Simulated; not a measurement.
**Single-point calculation, with input and output: Cu**

The run: single-point calculation of Cu (6 atoms in the cell). Method and program: DFT PBEsol, scalar-relativistic, plane waves, PAW, no spin polarisation.

The structure derives from an entry of the Crystallography Open Database. It belongs to a series of runs on one base structure; here: bulk in the cell of the (2 1 1) plane. Figures and captions count atoms from 1; the log counts them from 0 in places.

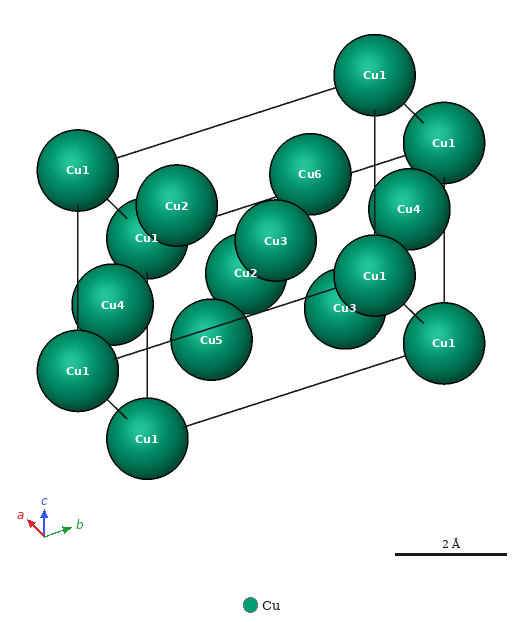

Figure 1. The input geometry (spheres-only view of the cell of the calculation, seen at an oblique angle; atoms are numbered from 1 in the order of the input). An atom can appear more than once, as a periodic image.

## Key numbers

```json
{"quantity": "outcome", "value": "converged"}
{"quantity": "space group (tolerance 0.01 Å)", "value": "Fm-3m (225)"}
{"quantity": "electrons treated", "value": "114"}
{"quantity": "free energy", "value": "−39532.6408 eV"}
{"quantity": "Fermi energy", "value": "17.526 eV"}
{"quantity": "gap on the k-point mesh", "value": "none (metallic)"}
{"quantity": "pressure", "value": "0.02 GPa"}
{"quantity": "largest force (length of the vector)", "value": "under 0.001 eV/Å"}
{"quantity": "hardware", "value": "4 threads of Arm Neoverse N1, 54 GiB of memory available, shared host"}
{"quantity": "wall time", "value": "26 s (CPU time 100 s)"}
{"quantity": "peak memory", "value": "0.91 GiB"}
```

## The input
```yaml
crystal:
  lattice:
    - [2.5196845595, 0.0, 0.0]
    - [0.0, 6.1719414836, 0.0]
    - [0.0, 0.0, 4.3642216761]
  atoms:
    - { symbol: Cu, position: [0.0, 0.0, 0.0] }
    - { symbol: Cu, position: [1.0, 0.3333333333, 0.6666666667] }
    - { symbol: Cu, position: [1.0, 0.6666666667, 0.3333333333] }
    - { symbol: Cu, position: [0.5, 0.0, 0.5] }
    - { symbol: Cu, position: [0.5, 0.3333333333, 0.1666666667] }
    - { symbol: Cu, position: [0.5, 0.6666666667, 0.8333333333] }
basis:
  ecutwfc: 420
kpoints:
  mp_grid: { grid: [14, 6, 8] }
hamiltonian:
  xc: pbesol
scf:
  occupations: { method: gaussian, width: 0.1 }
output:
  forces: true
  stress: true
  eigenvalues: true
```

Run as:
```bash
dft run input.yaml --threads 4 --pin off --max-ram 11264MiB --backend cpu --events-out ev --progress --plain --runs-dir out
```

## What the program printed
```
Engine: dft, aarch64-unknown-linux-gnu
Pseudopotentials: kind: paw
Pseudopotential: Cu, paw, valence charge 19, recommended cutoff 420 eV (normal), Cu.paw
Functional definition: PBEsol
  exchange = pbesol_x
  correlation = pbesol_c
Crystal: 6 atoms, lattice volume = 67.870 Å³
Basis set: ecut = 420 eV, 1343 PW (Γ), exchange–correlation on 36×90×60 points (8 copies of the dense FFT grid, shifted against one another)
Bands: 69, of which v1, the nominal top of the filled ones, is band 57 counted from 1 (56 counted from 0)
Symmetry: 24 space group operations
Space group: Fm-3m (ITA 225), of the structure as read, at distance tolerance 4.1e-5 Å
k-points: 208 of 672
Non-local potential: Cu, projectors of the file, l = 0: 3, l = 1: 2, l = 2: 3, l = 3: 1
PAW form: soft (Blöchl's): semilocal exchange-correlation on the pseudo side does not see the compensation charge
PAW frozen core: Cu, regenerated for the run's functional, and the local potential with it (the file was generated under x = pbe(κ = 0.804, μ = 0.2195149727645171), c = pbe(β = 0.06672455060314922))
PAW one-centre angular grid: Cu, 590 points (default); XC on 64 Gauss nodes
Initial density: superposition of atomic densities (neutral atoms: chi_scale 0, normalization atom), corrected by the library's trained network
Initial wavefunctions: pseudopotential atomic-orbital guess
Functional: x = pbesol(κ = 0.804, μ = 0.12345679012345678), c = pbesol(β = 0.046)
SCF iter   1: F=—  HF=-39532.676187 eV  |F-HF|=—  |Δ(HF+E_count)|=         —  Δρ=2.06e-2  dr2=1.49e-1  ethr=1.77e-3  ⟨swp⟩=5.0  Hψ=46222  notcnv=0  defer=509
preconditioner: auto → Kerker (q_TF=auto, 2.975 Å⁻¹)  [metal: Δε(μ)=0.023 eV  Ē_g=10.776 eV  σ=0.100 eV  W_gap=0.13  n_scr=26 (ndim 8)  ℏωp=36.6 eV  f_vac=0.000  D(μ)=1.93/eV (n_scr^D=10)]
SCF iter   2: F=—  HF=-39532.642993 eV  |F-HF|=—  |Δ(HF+E_count)|=   3.32e-2  Δρ=2.27e-3  dr2=2.26e-3  ethr=1.30e-4  ⟨swp⟩=2.0  Hψ=23973  notcnv=0  defer=1182
SCF iter   3: F=—  HF=-39532.641648 eV  |F-HF|=—  |Δ(HF+E_count)|=   1.34e-3  Δρ=2.28e-3  dr2=2.30e-3  ethr=1.98e-6  ⟨swp⟩=2.4  Hψ=23069  notcnv=0  defer=1182
SCF iter   4: F=—  HF=-39532.640783 eV  |F-HF|=—  |Δ(HF+E_count)|=   8.66e-4  Δρ=2.37e-4  dr2=1.30e-5  ethr=1.98e-6  ⟨swp⟩=2.2  Hψ=17605  notcnv=0  defer=1182
SCF iter   5: F=—  HF=-39532.640835 eV  |F-HF|=—  |Δ(HF+E_count)|=   5.23e-5  Δρ=5.24e-5  dr2=1.36e-6  ethr=1.14e-8  ⟨swp⟩=2.0  Hψ=25048  notcnv=0  defer=1182
SCF iter   6: F=-39532.640828 eV  HF=-39532.640828 eV  |F-HF|=8.68e-9  |Δ(HF+E_count)|=   7.15e-6  Δρ=1.03e-5  dr2=5.44e-8  ethr=8.77e-11  ⟨swp⟩=7.0  Hψ=69321  notcnv=0
SCF 1 converged in 6 iterations: F = -39532.640828 eV  dr2 = 5.44e-8
  greatest PAW one-centre occupation: 1.000 electrons in one spin orbital (limit 2), on the Cu atom at site 5 (counted from 0), in its partial waves of l = 0
SCF converged after 6 iterations
Free energy (F): -39532.640828 eV
Harris-Foulkes:  -39532.640828 eV  (|F-HF|=8.68e-9)
Internal energy: -39532.631489 eV  (E = F + TS)
E sigma→0 (E₀):  -39532.636158 eV
Entropy (-TS):   -0.009339 eV (-1.557 meV/atom)
Fermi energy:    17.526080 eV
--- Per-component energies (eV) ---
  E_band       = -2072.998876
  E_kinetic    = 1803.862014
  E_local      = -23817.710537  (includes V_loc(G=0)·N_el)
  E_nonlocal   = 2346.199767
  E_hartree    = 10490.153978
  E_xc         = -536.451722
  E_vxc        = -695.394193  (∫ρ·V_xc dr)
  E_paw        = -9754.637275  (= ΣΔE_a)
  E_vpaw       = -2690.292624  (= ΣTr[D̂ρ^β])
  E_aug_tail   = 0.001305  (compensation charges beyond the density's cutoff)
  E_ewald      = -20065.286232
  E_core_change = 1.237213  (= ΣΔE_core)
  E_smearing   = -0.009339  (= −TS)
  E_closure    = -0.000000  (closes the sum)
  Σ components = -39532.640828   (vs F -39532.640828, Δ=0.00e0)
--- Forces (eV/Å), atoms counted from 1 ---
  atom   1  Cu     0.00000000     0.00000000     0.00000000
  atom   2  Cu     0.00000000     0.00000000     0.00000000
  atom   3  Cu    -0.00000000    -0.00000000     0.00000000
  atom   4  Cu     0.00000000     0.00000000     0.00000000
  atom   5  Cu     0.00000000     0.00000000     0.00000000
  atom   6  Cu     0.00000000    -0.00000000     0.00000000
  max |Σ_I F_I| component: 4.91e-27 eV/Å
--- Stress (GPa, compression-positive) ---
        0.372171       0.000000       0.000000
       -0.000000      -0.224261      -0.016391
        0.000000      -0.016391      -0.098100
  P = ⅓ Tr σ = 0.0166 GPa (0.166 kbar)
--- Band table (eV; the first three rows and the last of 208) ---
  k-point 0: bands = ["-94.8301", "-94.8173", "-94.8173", "-94.8116", "-94.8116", "-94.8074", "-52.4037", "-52.3980", "-52.3980", "-52.3791", "-52.3791", "-52.3319", "-52.3290", "-52.3200", "-52.3200", "-52.3066", "-52.3066", "-52.2961", "-52.2961", "-52.2943", "-52.2943", "-52.2827", "-52.2812", "-52.2798", "7.7484", "11.2182", "11.2182", "12.3803", "12.6234", "12.6234", "12.8778", "13.9395", "13.9395", "14.3425", "14.3425", "14.3905", "14.3915", "14.3917", "14.4512", "14.4512", "14.4806", "14.4806", "14.4814", "14.4814", "14.7082", "14.7082", "15.2931", "15.2934", "15.6132", "15.6132", "15.6143", "15.6143", "15.8919", "15.9293", "15.9293", "16.0600", "16.0613", "17.9951", "17.9951", "18.9055", "22.7262", "22.7262", "24.9275", "26.3795", "26.3795", "30.8432", "30.8432", "33.6333", "33.6333"]
  k-point 1: bands = ["-94.8295", "-94.8169", "-94.8169", "-94.8133", "-94.8108", "-94.8078", "-52.4011", "-52.3978", "-52.3910", "-52.3786", "-52.3785", "-52.3320", "-52.3283", "-52.3279", "-52.3118", "-52.3065", "-52.3049", "-52.3011", "-52.2973", "-52.2972", "-52.2932", "-52.2861", "-52.2826", "-52.2808", "7.8792", "11.3216", "11.3232", "12.2757", "12.4005", "12.8017", "12.9144", "13.8744", "13.9981", "14.2212", "14.2412", "14.3386", "14.3585", "14.4175", "14.4206", "14.4419", "14.4543", "14.4562", "14.5203", "14.5343", "14.6857", "14.7531", "15.2696", "15.2956", "15.5010", "15.6625", "15.7136", "15.8524", "15.8533", "15.8595", "15.9057", "15.9317", "16.0235", "16.7587", "18.5262", "19.0816", "21.8181", "24.5563", "25.6243", "26.4741", "26.4767", "30.4471", "31.0354", "31.9461", "35.4749"]
  k-point 2: bands = ["-94.8278", "-94.8159", "-94.8159", "-94.8159", "-94.8108", "-94.8088", "-52.3942", "-52.3913", "-52.3774", "-52.3772", "-52.3769", "-52.3355", "-52.3317", "-52.3247", "-52.3115", "-52.3050", "-52.3042", "-52.3040", "-52.3018", "-52.3018", "-52.2978", "-52.2939", "-52.2845", "-52.2835", "8.2665", "11.6097", "11.6099", "11.6257", "12.4471", "12.8950", "13.0196", "13.8645", "13.9467", "13.9467", "14.0520", "14.2681", "14.2749", "14.3605", "14.3634", "14.3635", "14.4906", "14.4959", "14.6431", "14.6790", "14.6794", "14.8200", "15.2087", "15.3113", "15.3823", "15.5392", "15.6866", "15.7165", "15.7948", "15.7952", "15.9356", "15.9358", "15.9710", "16.2524", "17.8071", "18.7225", "23.0442", "26.7543", "26.7543", "26.7731", "27.3147", "29.5982", "30.4734", "31.5969", "34.0328"]
  k-point 207: bands = ["-94.8130", "-94.8130", "-94.8088", "-94.8088", "-94.8088", "-94.8088", "-52.4092", "-52.4092", "-52.3900", "-52.3900", "-52.3900", "-52.3900", "-52.3385", "-52.3385", "-52.3385", "-52.3385", "-52.3229", "-52.3229", "-52.3229", "-52.3229", "-52.3020", "-52.3020", "-52.3000", "-52.3000", "12.1743", "12.1743", "12.6878", "12.6878", "12.6878", "12.6878", "13.1499", "13.1499", "13.1499", "13.1499", "14.3562", "14.3562", "14.3567", "14.3567", "14.9634", "14.9634", "14.9634", "14.9634", "15.4936", "15.4936", "15.4936", "15.4936", "15.9071", "15.9071", "15.9090", "15.9090", "15.9798", "15.9798", "15.9798", "15.9798", "16.3165", "16.3165", "18.7455", "18.7455", "18.7455", "18.7455", "21.4899", "21.4899", "26.6807", "26.6807", "26.6807", "26.6807", "27.6901", "27.6901", "27.6901"]
```

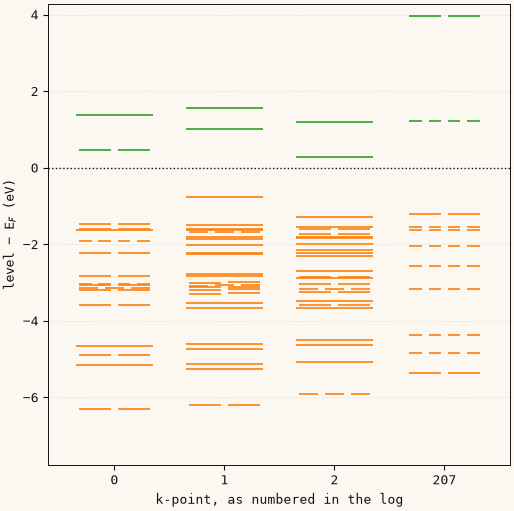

Figure 2. Kohn–Sham levels near the Fermi level (dotted) at the few k-points that the log prints; levels within 0.02 eV of each other stand side by side. The system is metallic on the full mesh.
